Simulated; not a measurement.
# The self-interstitial B_i (4-fold void) in BP (F-43m) at charge +3

Wanted: the geometry of B_i (4-fold void) at charge +3 in BP (F-43m), and the states that it brings. We take a cell of 54 host atoms with 1 B put in.

Calculated with an electronic-structure code; plane-wave PAW DFT, r2SCAN; relaxation and single points of a defect supercell at fixed charge in a uniform background.

### Step 1. The starting structure

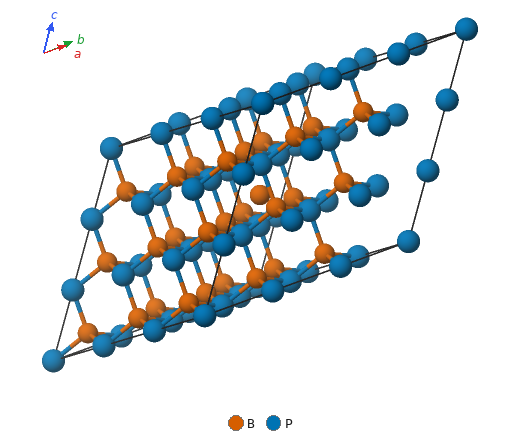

The cell as given, from a free direction (boron orange, phosphorus blue). Bonds to atoms that aren't drawn are left out. Some periodic images of atoms are drawn too.

The cell holds 55 atoms: 28 B and 27 P. Cell: a = 9.623 Å, b = 9.623 Å, c = 9.623 Å, α = 60.0°, β = 60.0°, γ = 60.0°. It derives from BP (space group F-43m). Nearest the centre at fractional (0.750, 0.083, 0.750): B55 at 0.00 Å, B41 at 1.96 Å, B37 at 1.96 Å, B5 at 1.96 Å, B47 at 1.96 Å, P36 at 2.27 Å, P52 at 2.27 Å, P22 at 2.27 Å. The cell carries charge +3.

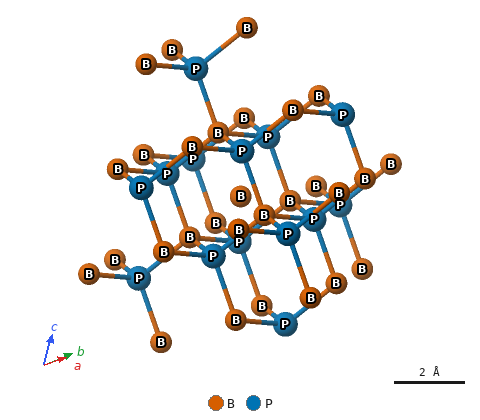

The atoms within 5 Å of the centre.

Structure file:

```xyz
55
Lattice="0.0000 6.8048 6.8048 6.8048 0.0000 6.8048 6.8048 6.8048 0.0000" Properties=species:S:1:pos:R:3 pbc="T T T"
B     0.0000    0.0000    0.0000
P     3.4024    3.4024    3.4024
B     2.2683    2.2683    0.0000
P     5.6707    5.6707    3.4024
B     4.5365    4.5365    0.0000
P     7.9389    7.9389    3.4024
B     2.2683    0.0000    2.2683
P     5.6707    3.4024    5.6707
B     4.5365    2.2683    2.2683
P     7.9389    5.6707    5.6707
B     6.8048    4.5365    2.2683
P    10.2072    7.9389    5.6707
B     4.5365    0.0000    4.5365
P     7.9389    3.4024    7.9389
B     6.8048    2.2683    4.5365
P    10.2072    5.6707    7.9389
B     9.0731    4.5365    4.5365
P    12.4755    7.9389    7.9389
B     0.0000    2.2683    2.2683
P     3.4024    5.6707    5.6707
B     2.2683    4.5365    2.2683
P     5.6707    7.9389    5.6707
B     4.5365    6.8048    2.2683
P     7.9389   10.2072    5.6707
B     2.2683    2.2683    4.5365
P     5.6707    5.6707    7.9389
B     4.5365    4.5365    4.5365
P     7.9389    7.9389    7.9389
B     6.8048    6.8048    4.5365
P    10.2072   10.2072    7.9389
B     4.5365    2.2683    6.8048
P     7.9389    5.6707   10.2072
B     6.8048    4.5365    6.8048
P    10.2072    7.9389   10.2072
B     9.0731    6.8048    6.8048
P    12.4755   10.2072   10.2072
B     0.0000    4.5365    4.5365
P     3.4024    7.9389    7.9389
B     2.2683    6.8048    4.5365
P     5.6707   10.2072    7.9389
B     4.5365    9.0731    4.5365
P     7.9389   12.4755    7.9389
B     2.2683    4.5365    6.8048
P     5.6707    7.9389   10.2072
B     4.5365    6.8048    6.8048
P     7.9389   10.2072   10.2072
B     6.8048    9.0731    6.8048
P    10.2072   12.4755   10.2072
B     4.5365    4.5365    9.0731
P     7.9389    7.9389   12.4755
B     6.8048    6.8048    9.0731
P    10.2072   10.2072   12.4755
B     9.0731    9.0731    9.0731
P    12.4755   12.4755   12.4755
B     5.6707   10.2072    5.6707
```

The host's dielectric constants go in as inputs: 9.31 for the electrons alone, 9.42 with the ions, computed on the host (DFPT, PBEsol, on the r2SCAN cell), and a cell off the functional's own equilibrium shifts the ionic part.

The cell's shortest repeat is 9.6 Å.

### Step 2. Relaxing the atoms, r2SCAN

Random displacements of about 0.05 Å break the site symmetry at the start, so that the relaxation can reach a distorted minimum if there is one. Forces are taken on a 2×2×2 shifted mesh. The cell holds 3 electrons fewer than the neutral one, with a uniform background that keeps it neutral on the whole.

File qp3.relax/input.yaml:

```yaml
crystal:
  lattice:
    - [0.0, 2.26826757, 2.26826757]
    - [2.26826757, 0.0, 2.26826757]
    - [2.26826757, 2.26826757, 0.0]
  atoms:
    - { symbol: B, position: [0.0, 0.0, 0.0] }
    - { symbol: P, position: [0.75, 0.75, 0.75] }
  supercell: [3, 3, 3]
  defects: [{ interstitial: { symbol: B, position: [0.75, 0.083333, 0.75] } }]
total_charge: 3
basis:
  ecutwfc: 500
  xc_grid: 2
hamiltonian:
  xc: r2scan
kpoints:
  mp_grid: { grid: [2, 2, 2], shift: [0.5, 0.5, 0.5] }
scf:
  occupations: { method: fixed }
  max_iter: 100
output:
  forces: true
  charged_corrections: { epsilon: 9.31, static_epsilon: 9.42 }
relax:
  f_tol: 0.02
  max_steps: 80
  random_displacement: { amplitude: 0.05, seed: 4975 }
checkpoint:
  write: "../qp3.relax.run"
  compress: false
  write_wavefunctions: true
  write_every: 100000
```

Command:

```
dft run input.yaml --threads 4 --pin off --max-ram 7536MiB --backend cpu --events-out ev --progress --plain --runs-dir out
```

Numbers of over 12 decimals in the logs are rounded to 6 here.

Output:

```text
[... repeated set-up lines and file paths are left out, and long positions are rounded to six places ...]
Engine: dft, aarch64-unknown-linux-gnu
Pseudopotentials: kind: paw
Pseudopotential: B, paw, valence charge 3, recommended cutoff 500 eV (meta_gga), B.paw
Pseudopotential: P, paw, valence charge 5, recommended cutoff 500 eV (meta_gga), P.paw
Functional definition: r2SCAN
  parameter k0 = 0.174
  parameter k1 = 0.065
  parameter a1 = 4.9479
  exchange = r2scan_x(k0 = k0, k1 = k1, a1 = a1)
  correlation = r2scan_c
Crystal: 55 atoms, lattice volume = 630.197 Å³
Basis set: ecut = 500 eV, 16049 PW (Γ), exchange–correlation on 144×144×144 points (8 copies of the dense FFT grid, shifted against one another)
Bands: 163, of which v1, the nominal top of the filled ones, is band 108 counted from 1 (107 counted from 0)
Symmetry: 1 space group operations
k-points: 4 of 8 (time reversal used)
Non-local potential: B, projectors of the file, l = 0: 2, l = 1: 2, l = 2: 1
Non-local potential: P, projectors of the file, l = 0: 2, l = 1: 2, l = 2: 2
PAW form: soft (Blöchl's): semilocal exchange-correlation on the pseudo side does not see the compensation charge
PAW frozen core: B, regenerated for the run's functional (the file was generated under x = pbe(κ = 0.804, μ = 0.219515), c = pbe(β = 0.066725))
PAW frozen core: P, regenerated for the run's functional (the file was generated under x = pbe(κ = 0.804, μ = 0.219515), c = pbe(β = 0.066725))
PAW one-centre angular grid: B, 302 points (default); XC on 160 Gauss nodes
PAW one-centre angular grid: P, 302 points (default); XC on 160 Gauss nodes
Initial density: superposition of atomic densities (neutral atoms scaled as one to the charged cell's electrons: chi_scale 0, normalization atom), corrected by the library's trained network
Initial wavefunctions: pseudopotential atomic-orbital guess
Functional: x = r2scan, c = r2scan; τ floored in thin density (d = 2e-4 eV/Å³)
SCF iter   1: F=—  HF=-24927.456146 eV  |F-HF|=—  |Δ(HF+E_count)|=         —  Δρ=1.05e-2  dr2=2.34e0  dr2_τ=3.49e0  ethr=1.77e-3  ⟨swp⟩=5.0  Hψ=2316  notcnv=0  defer=211
preconditioner: auto → Resta (q_TF=auto, 2.282 Å⁻¹)  ε∞=4.6  [insulator: Δε(μ)=0.191 eV  Ē_g=11.428 eV  n_scr=136 (ndim 8)  ℏωp=21.7 eV  f_vac=0.000  ε∞_Penn≈4.6]
SCF iter   2: F=—  HF=-24927.989978 eV  |F-HF|=—  |Δ(HF+E_count)|=   5.34e-1  Δρ=4.40e-3  dr2=1.05e-1  dr2_τ=9.96e-3  ethr=1.08e-3  ⟨swp⟩=3.8  Hψ=1075  notcnv=0  defer=212
SCF iter   3: F=—  HF=-24927.984817 eV  |F-HF|=—  |Δ(HF+E_count)|=   5.16e-3  Δρ=2.44e-3  dr2=2.70e-2  dr2_τ=4.76e-4  ethr=4.85e-5  ⟨swp⟩=3.8  Hψ=874  notcnv=0  defer=212
SCF iter   4: F=—  HF=-24927.983564 eV  |F-HF|=—  |Δ(HF+E_count)|=   1.25e-3  Δρ=2.73e-4  dr2=6.87e-4  dr2_τ=3.43e-5  ethr=1.25e-5  ⟨swp⟩=3.5  Hψ=835  notcnv=0  defer=212
SCF iter   5: F=—  HF=-24927.983405 eV  |F-HF|=—  |Δ(HF+E_count)|=   1.58e-4  Δρ=7.07e-5  dr2=4.45e-5  dr2_τ=1.94e-6  ethr=3.18e-7  ⟨swp⟩=2.2  Hψ=1008  notcnv=0  defer=212
SCF iter   6: F=-24927.983416 eV  HF=-24927.983416 eV  |F-HF|=1.98e-7  |Δ(HF+E_count)|=   1.04e-5  Δρ=1.74e-5  dr2=2.51e-6  dr2_τ=1.61e-7  ethr=4.63e-9  ⟨swp⟩=5.0  Hψ=2011  notcnv=0
SCF 1 converged in 6 iterations: F = -24927.983416 eV  dr2 = 2.51e-6
  greatest PAW one-centre occupation: 0.777 electrons in one spin orbital (limit 2), on the P atom at site 35 (counted from 0), in its partial waves of l = 0
relax step   1: F+E_penalty+E_count = -24927.98341564 eV  Δ(F+E_penalty+E_count) = +0.000e0 eV  max|allowed force component| = 3.389e0 eV/Å  Δτ_max = 0.0000 Å  (6 SCF iters, dr2 threshold 1.00e-5 eV, accepted)
[... the SCF cycles and remarks between the steps are left out from here to the last step ...]
relax step   2: F+E_penalty+E_count = -24929.63388585 eV  Δ(F+E_penalty+E_count) = -1.650e0 eV  max|allowed force component| = 1.350e0 eV/Å  Δτ_max = 0.0831 Å  (5 SCF iters, dr2 threshold 1.00e-4 eV, accepted)
relax step   3: F+E_penalty+E_count = -24929.98638043 eV  Δ(F+E_penalty+E_count) = -3.525e-1 eV  max|allowed force component| = 2.757e-1 eV/Å  Δτ_max = 0.0497 Å  (4 SCF iters, dr2 threshold 1.00e-4 eV, accepted)
relax step   4: F+E_penalty+E_count = -24930.00318473 eV  Δ(F+E_penalty+E_count) = -1.680e-2 eV  max|allowed force component| = 7.188e-2 eV/Å  Δτ_max = 0.0144 Å  (4 SCF iters, dr2 threshold 4.75e-6 eV, accepted)
relax step   5: F+E_penalty+E_count = -24930.00403982 eV  Δ(F+E_penalty+E_count) = -8.551e-4 eV  max|allowed force component| = 2.634e-2 eV/Å  Δτ_max = 0.0039 Å  (5 SCF iters, accepted)
relax step   6: F+E_penalty+E_count = -24929.99527337 eV  Δ(F+E_penalty+E_count) = +8.766e-3 eV  max|allowed force component| = 9.984e-2 eV/Å  Δτ_max = 0.0276 Å  (6 SCF iters, rejected (line search))
relax step   7: F+E_penalty+E_count = -24930.00431746 eV  Δ(F+E_penalty+E_count) = -2.776e-4 eV  max|allowed force component| = 2.117e-2 eV/Å  Δτ_max = 0.0072 Å  (6 SCF iters, accepted)
SCF iter   1: F=—  HF=-24930.004724 eV  |F-HF|=—  |Δ(HF+E_count)|=         —  Δρ=1.57e-4  dr2=2.26e-4  dr2_τ=5.18e-5  ethr=1.40e-6  ⟨swp⟩=5.0  Hψ=1302  notcnv=0  defer=212
SCF iter   2: F=—  HF=-24930.004724 eV  |F-HF|=—  |Δ(HF+E_count)|=   4.51e-8  Δρ=7.92e-5  dr2=3.39e-5  dr2_τ=4.83e-7  ethr=1.05e-7  ⟨swp⟩=2.8  Hψ=1013  notcnv=0  defer=212
SCF iter   3: F=—  HF=-24930.004500 eV  |F-HF|=—  |Δ(HF+E_count)|=   2.24e-4  Δρ=2.05e-5  dr2=1.85e-6  dr2_τ=6.02e-8  ethr=1.57e-8  ⟨swp⟩=2.0  Hψ=832  notcnv=0  defer=207
SCF iter   4: F=-24930.004500 eV  HF=-24930.004500 eV  |F-HF|=1.52e-8  |Δ(HF+E_count)|=   1.65e-7  Δρ=3.80e-6  dr2=9.38e-8  dr2_τ=3.80e-9  ethr=4.63e-11  ⟨swp⟩=4.0  Hψ=2369  notcnv=0
SCF 8 converged in 4 iterations: F = -24930.004500 eV  dr2 = 9.38e-8
relax step   8: F+E_penalty+E_count = -24930.00449969 eV  Δ(F+E_penalty+E_count) = -1.822e-4 eV  max|allowed force component| = 1.715e-2 eV/Å  Δτ_max = 0.0052 Å  (4 SCF iters, accepted)
NSCF: frozen V_eff on 4 k-points
the band table was solved once a step of the walk had ended and its energy, with any forces and stress, was formed, with the checks that follow a solve (3875 applications of the Hamiltonian). They found nothing against the state; [...]
iter 1 solved again at ethr=4.35e-11 eV; its pass at ethr=3.10e-3 eV (dr2=9.41e-8 eV) is discarded
SCF iter   1: F=—  HF=-24930.004500 eV  |F-HF|=—  |Δ(HF+E_count)|=         —  Δρ=3.80e-6  dr2=9.40e-8  dr2_τ=3.80e-9  ethr=4.35e-11  ⟨swp⟩=1.0  Hψ=1820  notcnv=0
SCF iter   2: F=-24930.004500 eV  HF=-24930.004500 eV  |F-HF|=9.63e-9  |Δ(HF+E_count)|=   8.73e-9  Δρ=2.29e-6  dr2=2.13e-8  dr2_τ=3.15e-10  ethr=4.35e-11  ⟨swp⟩=4.2  Hψ=1547  notcnv=0
SCF 9 converged in 2 iterations: F = -24930.004500 eV  dr2 = 2.13e-8
NSCF: frozen V_eff on 4 k-points
the band table was solved once a step of the walk had ended and its energy, with any forces and stress, was formed, with the checks that follow a solve (2442 applications of the Hamiltonian). They found nothing against the state; [...]
SCF converged after 2 iterations
Free energy (F): -24930.004500 eV
Harris-Foulkes:  -24930.004500 eV  (|F-HF|=9.63e-9)
Internal energy: -24930.004500 eV  (E = F + TS)
E sigma→0 (E₀):  -24930.004500 eV
Fermi energy:    9.123576 eV
--- Per-component energies (eV) ---
  E_band       = 528.158037
  E_kinetic    = 3273.509418
  E_local      = -1795.227588  (includes V_loc(G=0)·N_el)
  E_nonlocal   = 1193.879310
  E_hartree    = 462.077221
  E_xc         = -2457.465573
  E_vxc        = -2914.075534  (∫ρ·V_xc dr)
  E_paw        = -17784.620725  (= ΣΔE_a)
  E_vpaw       = -287.257865  (= ΣTr[D̂ρ^β])
  E_aug_tail   = -0.000027  (compensation charges beyond the density's cutoff)
  E_vtau       = 133.175744  (kinetic-family band-sum trace: ∫τ·v_τ [+ j·A + Jᵃ·Aᵃ] dr)
  E_ewald      = -7819.187420
  E_core_change = -2.969116  (= ΣΔE_core)
  E_smearing   = -0.000000  (= −TS)
  E_closure    = 0.000000  (closes the sum)
  E_deformation_potential = 49.420456  (in the stress; not in F)
  Σ components = -24930.004500   (vs F -24930.004500, Δ=0.00e0)
--- Forces (eV/Å), atoms counted from 1 ---
  atom   1  B     -0.00381878    -0.00104239    -0.00602731
  atom   2  P      0.00525691    -0.00010455     0.00632127
  [... 2 atoms left out ...]
  atom   5  B      0.00295472    -0.00213681     0.00690303
  [... 16 atoms left out ...]
  atom  22  P      0.00972401    -0.00128869     0.00936067
  [... 1 atom left out ...]
  atom  24  P      0.00386112     0.00562974    -0.00203986
  [... 11 atoms left out ...]
  atom  36  P      0.00508321     0.00227882     0.00165829
  atom  37  B     -0.00112751    -0.00704990     0.00796990
  [... 3 atoms left out ...]
  atom  41  B      0.00231826    -0.00064908    -0.00891071
  [... 5 atoms left out ...]
  atom  47  B     -0.00132106    -0.00545921    -0.00402967
  [... 4 atoms left out ...]
  atom  52  P      0.00046506     0.00581959     0.00738846
  [... 1 atom left out ...]
  atom  54  P      0.00484830     0.00262407     0.00072056
  atom  55  B     -0.01716148    -0.00425961    -0.01157437
  max |Σ_I F_I| component: 3.61e-4 eV/Å
--- Charged-cell corrections in eV (Makov–Payne, q = +3.000 e, ε = 9.420) ---
  F (periodic)     = -24930.004500  (uncorrected; the corrections below are reported, never added to it)
  E_corr1          = +2.317363  (monopole, q²α_M/2εL)
  F Makov-Payne    = -24927.687136  (F + E_corr1; no measured alignment; for a localised charge, not one spread in a band: unchecked)
  no potential alignment in this run, which stands beside a crystal: run the host's input off dft write-host-input, and read the two finished runs by dft place-levels (neither reads a slab, a wire or a sheet, whose cell leaves a vacuum)
--- Band table (eV) ---
  k-point 0: bands = ["-7.2459", "-6.1051", "-5.4588", "-5.2456", [... 155 left out ...] "15.5506", "15.8013", "15.8127", "16.6155"]
  k-point 1: bands = ["-7.1156", "-6.2073", "-5.8620", "-5.4917", [... 155 left out ...] "15.7193", "15.7927", "15.8121", "15.9700"]
  [... further k-points left out ...]
--- Relaxed structure (8 steps of the walk, 7 accepted, 0 SCFs on fresh bases) ---
  F+E_penalty+E_count = -24930.00449969 eV   max|allowed force component| = 1.715e-2 eV/Å
  atoms:
    - { symbol: B, position: [0.001270, 0.001766, 0.000794] }
    - { symbol: P, position: [0.250043, 0.250742, 0.250573] }
    [... 2 atoms left out ...]
    - { symbol: B, position: [-0.004478, 0.001103, 0.668792] }
    [... 16 atoms left out ...]
    - { symbol: P, position: [0.578344, 0.255637, 0.578789] }
    [... 1 atom left out ...]
    - { symbol: P, position: [0.578010, 0.256553, 0.920898] }
    [... 11 atoms left out ...]
    - { symbol: P, position: [0.578423, 0.911436, 0.921717] }
    - { symbol: B, position: [0.669570, 0.001781, -0.006537] }
    [... 3 atoms left out ...]
    - { symbol: B, position: [0.668310, 0.000785, 0.668305] }
    [... 5 atoms left out ...]
    - { symbol: B, position: [0.667674, 0.331043, 0.667594] }
    [... 4 atoms left out ...]
    - { symbol: P, position: [0.921399, 0.911630, 0.579065] }
    [... 1 atom left out ...]
    - { symbol: P, position: [0.922353, 0.911065, 0.921896] }
    - { symbol: B, position: [0.749946, 0.085373, 0.749791] }
```

It took 2.6 min on 4 threads of Arm Neoverse V2, shared host; peak memory 3 GiB; 10 min of CPU time.

Relaxation path:

| step | energy less that of the first step (eV) | largest force component (eV/Å) |
| --- | --- | --- |
| 1 | 0.0000 | 3.3886 |
| 2 | -1.6505 | 1.3499 |
| 3 | -2.0030 | 0.2757 |
| 4 | -2.0198 | 0.0719 |
| 5 | -2.0206 | 0.0263 |
| 6 | -2.0119 | 0.0998 |
| 7 | -2.0209 | 0.0212 |
| 8 | -2.0211 | 0.0172 |

Relaxation step 6 was tried and not accepted.

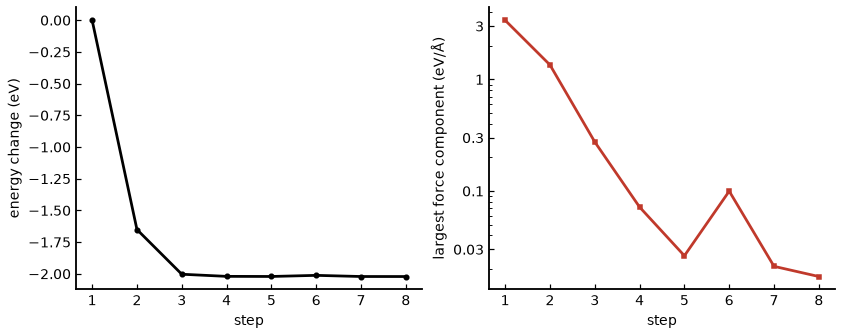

Energy and largest force along the relaxation.

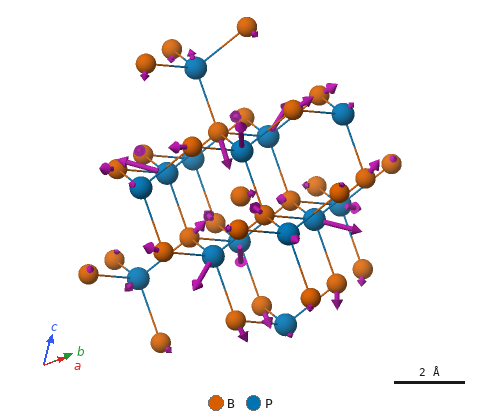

Displacements in the relaxation from the typed sites near the centre, exaggerated, the mean shift taken out; the longest in the cell stands for 0.07 Å.

The atoms that moved most (Å, from the sites as typed, ahead of the random displacement, the mean shift of all atoms taken out):

| atom | dx | dy | dz | length |
| --- | --- | --- | --- | --- |
| P54 | -0.004 | 0.074 | -0.002 | 0.074 |
| P24 | 0.072 | -0.008 | 0.006 | 0.072 |
| P36 | -0.003 | 0.001 | -0.072 | 0.072 |
| P40 | 0.007 | -0.005 | 0.066 | 0.067 |
| P22 | 0.006 | -0.065 | 0.002 | 0.066 |
| P52 | -0.065 | 0.003 | -0.005 | 0.065 |
| B37 | -0.034 | -0.025 | 0.029 | 0.051 |
| P28 | 0.020 | -0.025 | 0.019 | 0.038 |

The largest force component ends at 0.0172 eV/Å, within the tolerance of 0.02 eV/Å. The energy fell by 2.02 eV, counted from the randomly displaced start.

Neighbours of B55 at the end:

| atom | distance (Å) |
| --- | --- |
| B37 | 1.915 |
| B5 | 1.930 |
| B47 | 1.930 |
| B41 | 1.946 |
| P40 | 2.323 |
| P24 | 2.329 |
| P22 | 2.331 |
| P52 | 2.344 |
| P54 | 2.344 |
| P36 | 2.351 |

[end of part 1 of 2]

[Logs are printed without paths, hosts, clocks, repeated set-up lines and the standing remarks that a program may print on its own settings, such as how far it seeks lower states.]

[Hosts, paths, dates, database ids (printed as entryN), source tags and the programs' standing remarks are cut or masked in the printed files.]

[A defect's name tells the site on which it was built; relaxed atoms can leave that site.]

[For some hosts the program warned that the k-mesh of the response run may be too coarse for force constants and the static dielectric constant; such warnings are not shown here.]
